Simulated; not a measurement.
# Geometry relaxation, with input and output: GdMg$_{15}$O$_{16}$ (part 1 of 4)

GdMg$_{15}$O$_{16}$ (defect cell, 32 atoms in the cell), computed with DFT PBE, scalar-relativistic, plane waves, PAW, spin-polarised.

The structure derives from a Materials Project entry. It belongs to a series of runs on one base structure; here: Gd_Mg, charge +0, started again with the moment and shell of the trivalent ion. Figures and captions count atoms from 1; the log counts them from 0 in places.

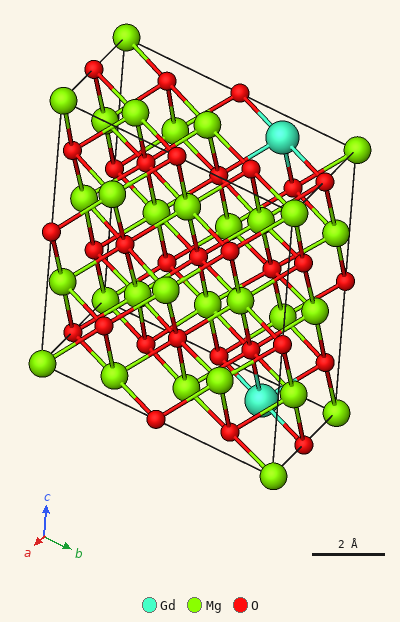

*The input geometry (ball-and-stick view of the cell of the calculation, seen slightly off an axis).*

Near neighbours in the crystal (not all of them lie inside the picture): Gd has 6 O at 2.15 Å; Mg has 6 O at 2.08 to 2.17 Å; O has 1 Gd at 2.15 Å and 5 Mg at 2.10 to 2.17 Å; O has 6 Mg at 2.08 to 2.13 Å.

## The input
```yaml
crystal:
  lattice:
    - [4.2535896649, -4.2535896649, 4.2535896649]
    - [-4.2535896649, 4.2535896649, 4.2535896649]
    - [-4.2535896649, -4.2535896649, -4.2535896649]
  atoms:
    - { symbol: Gd, position: [0.25, 0.75, 0.0], spin: 7.0 }
    - { symbol: Mg, position: [0.5052593976, 0.75, 0.7447406024] }
    - { symbol: Mg, position: [0.75, 0.75, 0.5] }
    - { symbol: Mg, position: [-0.0052593976, 0.0052593976, 1.0] }
    - { symbol: Mg, position: [0.25, 0.0052593976, 0.7447406024] }
    - { symbol: Mg, position: [-0.0052593976, 0.75, 0.2552593976] }
    - { symbol: Mg, position: [0.75, 0.25, 0.0] }
    - { symbol: Mg, position: [0.5052593976, 0.0052593976, 0.5105187952] }
    - { symbol: Mg, position: [0.7605187952, 0.0052593976, 0.2552593976] }
    - { symbol: Mg, position: [-0.0052593976, 0.2394812048, 0.7447406024] }
    - { symbol: Mg, position: [0.5052593976, 0.4947406024, 0.0] }
    - { symbol: Mg, position: [0.25, 0.25, 0.5] }
    - { symbol: Mg, position: [0.7394812048, 0.4947406024, 0.7447406024] }
    - { symbol: Mg, position: [0.5052593976, 0.2605187952, 0.2552593976] }
    - { symbol: Mg, position: [-0.0052593976, 0.4947406024, 0.4894812048] }
    - { symbol: Mg, position: [0.25, 0.4947406024, 0.2552593976] }
    - { symbol: O, position: [0.25, 0.0028479185, 0.2528479185] }
    - { symbol: O, position: [0.5028479185, 0.0028479185, 0.0] }
    - { symbol: O, position: [0.75, 0.0, 0.75] }
    - { symbol: O, position: [0.0, 0.25, 0.25] }
    - { symbol: O, position: [0.25, 0.25, 0.0] }
    - { symbol: O, position: [0.0, 0.0, 0.5] }
    - { symbol: O, position: [0.75, 0.5, 0.25] }
    - { symbol: O, position: [0.5, 0.25, 0.75] }
    - { symbol: O, position: [0.75, 0.25, 0.5] }
    - { symbol: O, position: [-0.0028479185, 0.4971520815, 0.0] }
    - { symbol: O, position: [0.5028479185, 0.75, 0.2528479185] }
    - { symbol: O, position: [0.25, 0.4971520815, 0.7471520815] }
    - { symbol: O, position: [0.75, 0.75, 0.0] }
    - { symbol: O, position: [0.5, 0.5, 0.5] }
    - { symbol: O, position: [-0.0028479185, 0.75, 0.7471520815] }
    - { symbol: O, position: [0.25, 0.75, 0.5] }
  host:
    lattice:
      - [0.0, 2.1267948325, 2.1267948325]
      - [2.1267948325, 0.0, 2.1267948325]
      - [2.1267948325, 2.1267948325, 0.0]
    atoms:
      - { symbol: Mg, position: [0.0, 0.0, 0.0] }
      - { symbol: O, position: [0.5, 0.5, 0.5] }
basis:
  ecutwfc: 420
  xc_grid: 2
kpoints:
  mp_grid: { grid: [2, 2, 2], shift: [0.5, 0.5, 0.5] }
hamiltonian:
  xc: pbe
scf:
  occupations: { method: gaussian, width: 0.02 }
  lower_state_search: "off"
output:
  forces: true
  stress: false
  eigenvalues: true
  populations: true
  hubbard: { sites: [{ species: Gd, l: f }] }
  charged_corrections:
    defect_position: [0.25, 0.75, 0.0]
    epsilon: [[11.1919, 0.0, 0.0], [0.0, 11.1919, 0.0], [0.0, 0.0, 11.1919]]
  write_density: true
  write_potential: true
  elf: true
  volumetric_format: npy
magnetization:
  spin_polarized: true
relax:
  adjacent_minimum: "off"
  f_tol: 0.03
  max_steps: 40
```

Run as:
```bash
dft run input.yaml --threads 8 --pin off --max-ram 16384MiB --backend cpu --events-out ev --progress --plain --runs-dir out
```

## Log
```
Gd: projections on atomic orbitals take those of the free atom [Kr 4d10] 4f7 5s2 5p6 5d1 6s2, of charge +0.00 (hamiltonian.pseudopotentials.projection_atoms); the dataset's partial waves leave at most 2.5e-4 of an orbital's norm unspanned inside its sphere
Engine: dft, aarch64-unknown-linux-gnu
Pseudopotentials: kind: paw
Pseudopotential: Gd, paw, valence charge 18, recommended cutoff 420 eV (normal), Gd.paw
Pseudopotential: Mg, paw, valence charge 10, recommended cutoff 420 eV (normal), Mg.paw
Pseudopotential: O, paw, valence charge 6, recommended cutoff 420 eV (normal), O.paw
Functional definition: PBE
  parameter kappa = 0.804
  parameter beta = 0.06672455060314922
  exchange = pbe_x(kappa = kappa, mu = beta*pi^2/3)
  correlation = pbe_c(beta = beta)
Crystal: 32 atoms, lattice volume = 307.841 Å³
Basis set: ecut = 420 eV, 6051 PW (Γ), exchange–correlation on 100×100×100 points (8 copies of the dense FFT grid, shifted against one another)
Bands: 168, of which v1, the nominal top of the filled ones, is band 132 counted from 1 (131 counted from 0)
Symmetry: 48 space group operations
Space group: Im-3m (ITA 229), of the structure as read, at distance tolerance 6.8e-5 Å
Magnetic group: BNS 229.140 (UNI 1642), of the structure as read, at distance tolerance 6.8e-5 Å
k-points: 2 of 8
Non-local potential: Gd, projectors of the file, l = 0: 3, l = 1: 2, l = 2: 2, l = 3: 3
Non-local potential: Mg, projectors of the file, l = 0: 3, l = 1: 2, l = 2: 1
Non-local potential: O, projectors of the file, l = 0: 2, l = 1: 2, l = 2: 1
PAW form: soft (Blöchl's): semilocal exchange-correlation on the pseudo side does not see the compensation charge
PAW one-centre angular grid: Gd, 590 points (default); XC on 64 Gauss nodes
PAW one-centre angular grid: Mg, 110 points (default); XC on 64 Gauss nodes
PAW one-centre angular grid: O, 110 points (default); XC on 64 Gauss nodes
Initial density: superposition of atomic densities (chi_scale 0.1, normalization cell, long waves kept (reshape's long-wave potential 0.05 eV rms))
Starting moments: Σ|m| = 7 μB on 1 of 32 sites
Initial wavefunctions: pseudopotential atomic-orbital guess
Functional: x = pbe(κ = 0.804, μ = 0.2195149727645171), c = pbe(β = 0.06672455060314922)
SCF iter   1: F=—  HF=-47325.012051 eV  |F-HF|=—  |Δ(HF+E_count)|=         —  Δρ=2.65e-1 (↑1.01e-1 ↓2.65e-1)  dr2=5.68e2  dr2_m=2.31e1  M=0.881 μB ∫|m|=1.135 μB  β_m=0.02  ethr=3.10e-3  ⟨swp⟩=6.0  Hψ=2866  notcnv=0  defer=3
Mixer restart at iter 1: flushing history
preconditioner: auto → Resta (q_TF=auto, 2.659 Å⁻¹)  ε∞=3.9  [insulator: Δε(μ)=0.067 eV  Ē_g=14.900 eV  σ=0.020 eV  W_gap=0.62  n_scr=86 (ndim 8)  ℏωp=25.2 eV  f_vac=0.000  D(μ)=20.49/eV (n_scr^D=224)  ε∞_Penn≈3.9]
spin=Collinear: Resta preconditioning applied to the charge; magnetization (m = ρ↑ − ρ↓) channel mixes plain (no charge-response kernel on spin).
SCF iter   2: F=—  HF=-47314.519458 eV  |F-HF|=—  |Δ(HF+E_count)|=    1.05e1  Δρ=9.12e-2 (↑9.12e-2 ↓5.40e-2)  dr2=4.78e1  dr2_m=8.02e0  M=6.000 μB ∫|m|=6.007 μB  β_m=0.38  ethr=3.10e-3  ⟨swp⟩=2.8  Hψ=969  notcnv=0  defer=93
Mixer restart at iter 2: flushing history
SCF iter   3: F=—  HF=-47311.732871 eV  |F-HF|=—  |Δ(HF+E_count)|=    2.79e0  Δρ=6.96e-2 (↑6.96e-2 ↓4.78e-2)  dr2=2.08e1  dr2_m=6.34e0  M=6.000 μB ∫|m|=6.025 μB  β_m=0.76  ethr=3.10e-3  ⟨swp⟩=3.0  Hψ=928  notcnv=0  defer=106
Mixer restart at iter 3: flushing history
SCF iter   4: F=—  HF=-47309.029918 eV  |F-HF|=—  |Δ(HF+E_count)|=    2.70e0  Δρ=3.61e-2 (↑3.61e-2 ↓2.81e-2)  dr2=9.52e0  dr2_m=1.10e0  M=6.000 μB ∫|m|=6.056 μB  β_m=1.00  ethr=3.10e-3  ⟨swp⟩=2.8  Hψ=1193  notcnv=0  defer=116
SCF iter   5: F=—  HF=-47309.437907 eV  |F-HF|=—  |Δ(HF+E_count)|=   4.08e-1  Δρ=4.78e-2 (↑1.04e-2 ↓4.78e-2)  dr2=6.08e0  dr2_m=1.87e0  M=7.088 μB ∫|m|=7.124 μB  β_m=0.57  ethr=3.10e-3  ⟨swp⟩=3.2  Hψ=1027  notcnv=0  defer=113
Mixer restart at iter 5: flushing history
SCF iter   6: F=—  HF=-47308.529995 eV  |F-HF|=—  |Δ(HF+E_count)|=   9.08e-1  Δρ=2.91e-2 (↑8.00e-3 ↓2.91e-2)  dr2=2.50e0  dr2_m=6.35e-1  M=7.387 μB ∫|m|=7.405 μB  β_m=0.80  ethr=2.30e-3  ⟨swp⟩=2.8  Hψ=975  notcnv=0  defer=111
Mixer restart at iter 6: flushing history
SCF iter   7: F=—  HF=-47309.056112 eV  |F-HF|=—  |Δ(HF+E_count)|=   5.26e-1  Δρ=3.59e-2 (↑8.48e-3 ↓3.59e-2)  dr2=5.04e0  dr2_m=1.05e0  M=6.000 μB ∫|m|=6.078 μB  β_m=0.14  ethr=9.47e-4  ⟨swp⟩=3.2  Hψ=871  notcnv=0  defer=111
Mixer restart at iter 7: flushing history
SCF iter   8: F=—  HF=-47309.626796 eV  |F-HF|=—  |Δ(HF+E_count)|=   5.71e-1  Δρ=1.97e-2 (↑8.79e-3 ↓1.97e-2)  dr2=2.36e0  dr2_m=1.04e-1  M=7.498 μB ∫|m|=7.516 μB  β_m=0.21  ethr=9.47e-4  ⟨swp⟩=3.0  Hψ=1052  notcnv=0  defer=113
Mixer restart at iter 8: flushing history
SCF iter   9: F=—  HF=-47309.633614 eV  |F-HF|=—  |Δ(HF+E_count)|=   6.82e-3  Δρ=1.74e-2 (↑8.03e-3 ↓1.74e-2)  dr2=1.88e0  dr2_m=7.85e-2  M=7.499 μB ∫|m|=7.516 μB  β_m=0.34  ethr=8.93e-4  ⟨swp⟩=1.8  Hψ=796  notcnv=0  defer=111
Mixer restart at iter 9: flushing history
SCF iter  10: F=—  HF=-47309.702523 eV  |F-HF|=—  |Δ(HF+E_count)|=   6.89e-2  Δρ=1.41e-2 (↑7.20e-3 ↓1.41e-2)  dr2=1.31e0  dr2_m=4.43e-2  M=7.500 μB ∫|m|=7.514 μB  β_m=1.00  ethr=7.11e-4  ⟨swp⟩=2.0  Hψ=609  notcnv=0  defer=111
SCF iter  11: F=—  HF=-47310.936984 eV  |F-HF|=—  |Δ(HF+E_count)|=    1.23e0  Δρ=4.56e-2 (↑5.44e-3 ↓4.56e-2)  dr2=8.10e0  dr2_m=1.54e0  M=6.000 μB ∫|m|=6.074 μB  β_m=0.30  ethr=4.97e-4  ⟨swp⟩=3.0  Hψ=1099  notcnv=0  defer=111
SCF iter  12: F=—  HF=-47310.484675 eV  |F-HF|=—  |Δ(HF+E_count)|=   4.52e-1  Δρ=1.74e-2 (↑3.34e-3 ↓1.74e-2)  dr2=9.43e-1  dr2_m=2.39e-1  M=7.499 μB ∫|m|=7.509 μB  β_m=1.00  ethr=4.97e-4  ⟨swp⟩=3.8  Hψ=1220  notcnv=0  defer=113
SCF iter  13: F=—  HF=-47310.538710 eV  |F-HF|=—  |Δ(HF+E_count)|=   5.40e-2  Δρ=4.25e-2 (↑5.00e-3 ↓4.25e-2)  dr2=6.26e0  dr2_m=1.48e0  M=6.000 μB ∫|m|=6.094 μB  β_m=0.30  ethr=3.57e-4  ⟨swp⟩=2.2  Hψ=1188  notcnv=0  defer=111
SCF iter  14: F=—  HF=-47310.715171 eV  |F-HF|=—  |Δ(HF+E_count)|=   1.76e-1  Δρ=1.67e-2 (↑3.02e-3 ↓1.67e-2)  dr2=7.87e-1  dr2_m=2.64e-1  M=7.500 μB ∫|m|=7.510 μB  β_m=1.00  ethr=3.57e-4  ⟨swp⟩=2.8  Hψ=1088  notcnv=0  defer=111
SCF iter  15: F=—  HF=-47310.618088 eV  |F-HF|=—  |Δ(HF+E_count)|=   9.71e-2  Δρ=6.34e-3 (↑4.84e-3 ↓6.34e-3)  dr2=5.04e-1  dr2_m=1.73e-3  M=7.500 μB ∫|m|=7.513 μB  β_m=0.30  ethr=2.98e-4  ⟨swp⟩=2.2  Hψ=1051  notcnv=0  defer=111
Mixer restart at iter 15: flushing history
spin-set hold released at iteration 15 (site moments' squared step at or under half its running peak, from the soft ceiling on): the magnetisation degrees of freedom join the quasi-Newton model from the next iteration; the mixer history was flushed
SCF iter  16: F=—  HF=-47311.002472 eV  |F-HF|=—  |Δ(HF+E_count)|=   3.84e-1  Δρ=4.41e-2 (↑4.31e-3 ↓4.41e-2)  dr2=7.16e0  dr2_m=1.46e0  M=6.000 μB ∫|m|=6.082 μB  β_m=0.13  ethr=1.91e-4  ⟨swp⟩=3.2  Hψ=1007  notcnv=0  defer=111  recentre
SCF iter  17: F=—  HF=-47310.670085 eV  |F-HF|=—  |Δ(HF+E_count)|=   3.32e-1  Δρ=6.90e-3 (↑4.12e-3 ↓6.90e-3)  dr2=4.87e-1  dr2_m=5.66e-3  M=7.500 μB ∫|m|=7.512 μB  β_m=0.03  ethr=1.91e-4  ⟨swp⟩=3.0  Hψ=998  notcnv=0  defer=116
SCF iter  18: F=—  HF=-47310.656165 eV  |F-HF|=—  |Δ(HF+E_count)|=   1.39e-2  Δρ=6.24e-3 (↑3.27e-3 ↓6.24e-3)  dr2=3.73e-1  dr2_m=6.55e-3  M=7.500 μB ∫|m|=7.511 μB  β_m=0.06  ethr=1.85e-4  ⟨swp⟩=2.0  Hψ=811  notcnv=0  defer=111
SCF iter  19: F=—  HF=-47310.787008 eV  |F-HF|=—  |Δ(HF+E_count)|=   1.31e-1  Δρ=8.92e-3 (↑3.06e-3 ↓8.92e-3)  dr2=5.57e-1  dr2_m=2.55e-2  M=7.500 μB ∫|m|=7.511 μB  β_m=0.11  ethr=1.41e-4  ⟨swp⟩=2.2  Hψ=842  notcnv=0  defer=111
SCF iter  20: F=—  HF=-47310.780989 eV  |F-HF|=—  |Δ(HF+E_count)|=   6.02e-3  Δρ=9.34e-3 (↑9.38e-4 ↓9.34e-3)  dr2=3.72e-1  dr2_m=5.90e-2  M=7.500 μB ∫|m|=7.508 μB  β_m=0.07  ethr=1.41e-4  ⟨swp⟩=2.0  Hψ=845  notcnv=0  defer=111
SCF iter  21: F=—  HF=-47310.778992 eV  |F-HF|=—  |Δ(HF+E_count)|=   2.00e-3  Δρ=9.30e-3 (↑9.18e-4 ↓9.30e-3)  dr2=3.66e-1  dr2_m=5.90e-2  M=7.500 μB ∫|m|=7.508 μB  β_m=0.04  ethr=1.41e-4  ⟨swp⟩=1.0  Hψ=561  notcnv=0  defer=111
SCF iter  22: F=—  HF=-47310.775914 eV  |F-HF|=—  |Δ(HF+E_count)|=   3.08e-3  Δρ=9.44e-3 (↑8.54e-4 ↓9.44e-3)  dr2=3.57e-1  dr2_m=6.37e-2  M=7.500 μB ∫|m|=7.508 μB  β_m=0.03  ethr=1.39e-4  ⟨swp⟩=1.0  Hψ=561  notcnv=0  defer=111
SCF iter  23: F=—  HF=-47310.778089 eV  |F-HF|=—  |Δ(HF+E_count)|=   2.18e-3  Δρ=9.59e-3 (↑8.49e-4 ↓9.59e-3)  dr2=3.65e-1  dr2_m=6.58e-2  M=7.500 μB ∫|m|=7.508 μB  β_m=0.00  ethr=1.35e-4  ⟨swp⟩=1.5  Hψ=575  notcnv=0  defer=111
SCF iter  24: F=—  HF=-47310.774807 eV  |F-HF|=—  |Δ(HF+E_count)|=   3.28e-3  Δρ=9.35e-3 (↑8.31e-4 ↓9.35e-3)  dr2=3.41e-1  dr2_m=6.09e-2  M=7.500 μB ∫|m|=7.508 μB  β_m=0.00  ethr=1.35e-4  ⟨swp⟩=1.5  Hψ=575  notcnv=0  defer=111
SCF iter  25: F=—  HF=-47310.766770 eV  |F-HF|=—  |Δ(HF+E_count)|=   8.04e-3  Δρ=3.45e-2 (↑3.48e-3 ↓3.45e-2)  dr2=5.21e0  dr2_m=7.94e-1  M=6.179 μB ∫|m|=6.214 μB  β_m=0.01  ethr=1.29e-4  ⟨swp⟩=2.8  Hψ=699  notcnv=0  defer=111  recentre
SCF iter  26: F=—  HF=-47310.781092 eV  |F-HF|=—  |Δ(HF+E_count)|=   1.43e-2  Δρ=9.74e-3 (↑8.64e-4 ↓9.74e-3)  dr2=3.77e-1  dr2_m=6.83e-2  M=7.500 μB ∫|m|=7.507 μB  β_m=0.00  ethr=1.29e-4  ⟨swp⟩=2.8  Hψ=823  notcnv=0  defer=111
SCF iter  27: F=—  HF=-47310.781228 eV  |F-HF|=—  |Δ(HF+E_count)|=   1.37e-4  Δρ=9.72e-3 (↑8.64e-4 ↓9.72e-3)  dr2=3.77e-1  dr2_m=6.76e-2  M=7.500 μB ∫|m|=7.508 μB  β_m=0.00  ethr=1.29e-4  ⟨swp⟩=1.0  Hψ=674  notcnv=0  defer=111
SCF iter  28: F=—  HF=-47310.780008 eV  |F-HF|=—  |Δ(HF+E_count)|=   1.22e-3  Δρ=9.64e-3 (↑8.57e-4 ↓9.64e-3)  dr2=3.73e-1  dr2_m=6.63e-2  M=7.500 μB ∫|m|=7.507 μB  β_m=0.02  ethr=1.29e-4  ⟨swp⟩=1.0  Hψ=561  notcnv=0  defer=111
SCF iter  29: F=—  HF=-47310.783116 eV  |F-HF|=—  |Δ(HF+E_count)|=   3.11e-3  Δρ=9.79e-3 (↑8.99e-4 ↓9.79e-3)  dr2=3.86e-1  dr2_m=6.82e-2  M=7.500 μB ∫|m|=7.508 μB  β_m=0.00  ethr=1.29e-4  ⟨swp⟩=1.0  Hψ=561  notcnv=0  defer=111
SCF iter  30: F=—  HF=-47310.773077 eV  |F-HF|=—  |Δ(HF+E_count)|=   1.00e-2  Δρ=9.70e-3 (↑9.31e-4 ↓9.70e-3)  dr2=3.55e-1  dr2_m=7.12e-2  M=7.500 μB ∫|m|=7.507 μB  β_m=0.02  ethr=1.29e-4  ⟨swp⟩=1.5  Hψ=575  notcnv=0  defer=111
SCF iter  31: F=—  HF=-47310.781631 eV  |F-HF|=—  |Δ(HF+E_count)|=   8.55e-3  Δρ=9.79e-3 (↑8.92e-4 ↓9.79e-3)  dr2=3.82e-1  dr2_m=6.87e-2  M=7.500 μB ∫|m|=7.507 μB  β_m=0.01  ethr=1.29e-4  ⟨swp⟩=1.5  Hψ=575  notcnv=0  defer=111
SCF iter  32: F=—  HF=-47310.778896 eV  |F-HF|=—  |Δ(HF+E_count)|=   2.74e-3  Δρ=9.58e-3 (↑8.82e-4 ↓9.58e-3)  dr2=3.70e-1  dr2_m=6.53e-2  M=7.500 μB ∫|m|=7.507 μB  β_m=0.00  ethr=1.29e-4  ⟨swp⟩=1.5  Hψ=569  notcnv=0  defer=111
SCF iter  33: F=—  HF=-47310.775007 eV  |F-HF|=—  |Δ(HF+E_count)|=   3.89e-3  Δρ=9.50e-3 (↑9.61e-4 ↓9.50e-3)  dr2=3.56e-1  dr2_m=6.55e-2  M=7.500 μB ∫|m|=7.507 μB  β_m=0.00  ethr=1.29e-4  ⟨swp⟩=1.0  Hψ=613  notcnv=0  defer=111
SCF iter  34: F=—  HF=-47310.750882 eV  |F-HF|=—  |Δ(HF+E_count)|=   2.41e-2  Δρ=8.89e-3 (↑1.13e-3 ↓8.89e-3)  dr2=2.83e-1  dr2_m=6.45e-2  M=7.500 μB ∫|m|=7.507 μB  β_m=0.00  ethr=1.29e-4  ⟨swp⟩=1.8  Hψ=636  notcnv=0  defer=111
SCF iter  35: F=—  HF=-47310.741936 eV  |F-HF|=—  |Δ(HF+E_count)|=   8.95e-3  Δρ=1.46e-2 (↑1.49e-3 ↓1.46e-2)  dr2=9.94e-1  dr2_m=1.24e-1  M=7.008 μB ∫|m|=7.016 μB  β_m=0.00  ethr=1.07e-4  ⟨swp⟩=2.0  Hψ=655  notcnv=0  defer=111  recentre
SCF iter  36: F=—  HF=-47310.779172 eV  |F-HF|=—  |Δ(HF+E_count)|=   3.72e-2  Δρ=9.65e-3 (↑8.16e-4 ↓9.65e-3)  dr2=3.72e-1  dr2_m=6.67e-2  M=7.500 μB ∫|m|=7.507 μB  β_m=0.00  ethr=1.07e-4  ⟨swp⟩=2.8  Hψ=718  notcnv=0  defer=111
SCF iter  37: F=—  HF=-47310.782353 eV  |F-HF|=—  |Δ(HF+E_count)|=   3.18e-3  Δρ=9.81e-3 (↑8.43e-4 ↓9.81e-3)  dr2=3.85e-1  dr2_m=6.89e-2  M=7.500 μB ∫|m|=7.507 μB  β_m=0.00  ethr=1.07e-4  ⟨swp⟩=1.5  Hψ=678  notcnv=0  defer=111
SCF iter  38: F=—  HF=-47310.782542 eV  |F-HF|=—  |Δ(HF+E_count)|=   1.89e-4  Δρ=9.83e-3 (↑8.42e-4 ↓9.83e-3)  dr2=3.86e-1  dr2_m=6.93e-2  M=7.500 μB ∫|m|=7.507 μB  β_m=0.03  ethr=1.07e-4  ⟨swp⟩=1.0  Hψ=561  notcnv=0  defer=111
SCF iter  39: F=—  HF=-47310.783523 eV  |F-HF|=—  |Δ(HF+E_count)|=   9.81e-4  Δρ=9.87e-3 (↑8.37e-4 ↓9.87e-3)  dr2=3.89e-1  dr2_m=6.97e-2  M=7.500 μB ∫|m|=7.508 μB  β_m=0.05  ethr=1.07e-4  ⟨swp⟩=1.0  Hψ=561  notcnv=0  defer=111
SCF iter  40: F=—  HF=-47310.782289 eV  |F-HF|=—  |Δ(HF+E_count)|=   1.23e-3  Δρ=9.83e-3 (↑7.93e-4 ↓9.83e-3)  dr2=3.84e-1  dr2_m=6.98e-2  M=7.500 μB ∫|m|=7.508 μB  β_m=0.02  ethr=1.07e-4  ⟨swp⟩=1.0  Hψ=561  notcnv=0  defer=111
```

The PBE relaxation behind this (32 atoms in its input) needed 52 s on 8 threads of Arm Neoverse V1, with a peak memory of 1.5 GiB. The machine was shared with other jobs. The program was a development build.
